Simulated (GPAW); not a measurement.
# K₂Se and K₂Te: how the bands change down the column

K₂Se and K₂Te in one structure type (Fm3̄m), both from an LDA calculation by GPAW. They differ in one element alone, Se and Te, which stand in one column of the periodic table. Each panel has its zero at its own valence-band top.

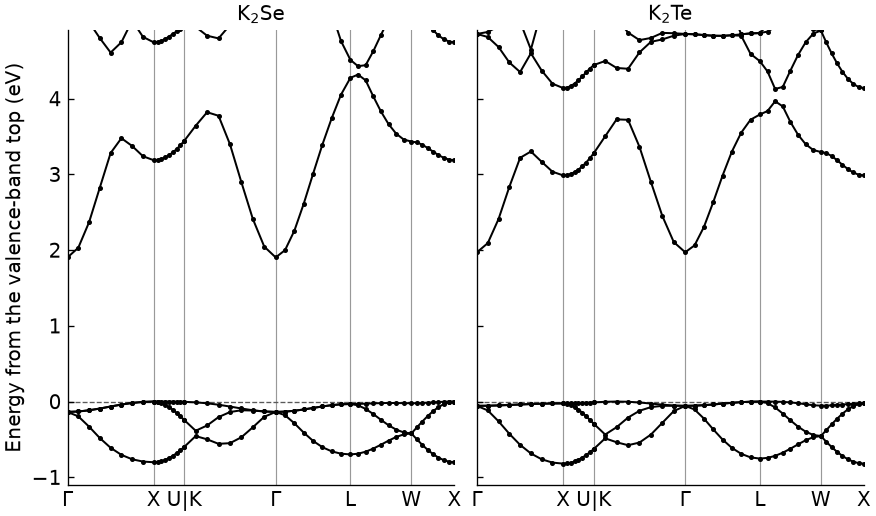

| compound | a (Å) | gap on the path (eV) | kind | valence top | conduction bottom |
| --- | --- | --- | --- | --- | --- |
| K₂Se | 7.68 | 1.90 | indirect | X | Γ |
| K₂Te | 8.15 | 1.97 | indirect | L | Γ |

From K₂Se to K₂Te the gap rises, from 1.90 to 1.97 eV. Both gaps are indirect on this path. Spin–orbit coupling is left out, which matters most for the heaviest of them.

Measured cost of this study's runs, whether or not they are used above (GPAW, LDA, 3 atoms, cutoff 450 eV), on shared hosts:

| run | formula | k-mesh | hardware | wall time |
| --- | --- | --- | --- | --- |
| SCF | K2Se | 6×6×6 | 4 MPI ranks of Intel Xeon 6975P-C (Granite Rapids) | 6.8 s |
| bands | K2Se | – | 4 MPI ranks of Intel Xeon 6975P-C (Granite Rapids) | 17 s |
| SCF | K2Te | 6×6×6 | 4 MPI ranks of Arm Neoverse V2 | 9.7 s |
| bands | K2Te | – | 4 MPI ranks of Arm Neoverse V2 | 27 s |

Each time is that of one step. Some steps read the files of earlier runs, which need not all be listed here.
